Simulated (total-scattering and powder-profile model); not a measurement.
# Lines and peaks in the powder pattern of NiMoO₄

NiMoO₄ (space group C2/m, No. 12), with a = 9.548 Å, b = 8.739 Å, c = 7.627 Å and β = 114.0° (computed by DFT). The scan is simulated, not measured: kinematic lines for X-rays of 0.7293 Å, an instrument's peak width, crystallites of 100 nm and a microstrain of 0.02 %, a background and counting noise; each point is the mean of six steps.

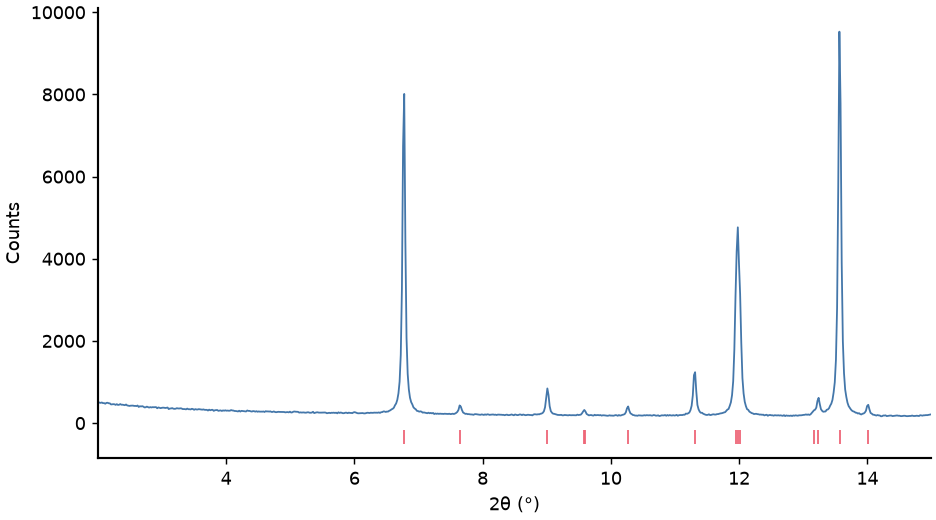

The ticks mark the lines that reach 0.4 % of the strongest. Of the eight that reach 3 % of the strongest, six form maxima of their own and two merge with neighbours. The highest peak, at 13.57°, is (220) with d = 3.087 Å.
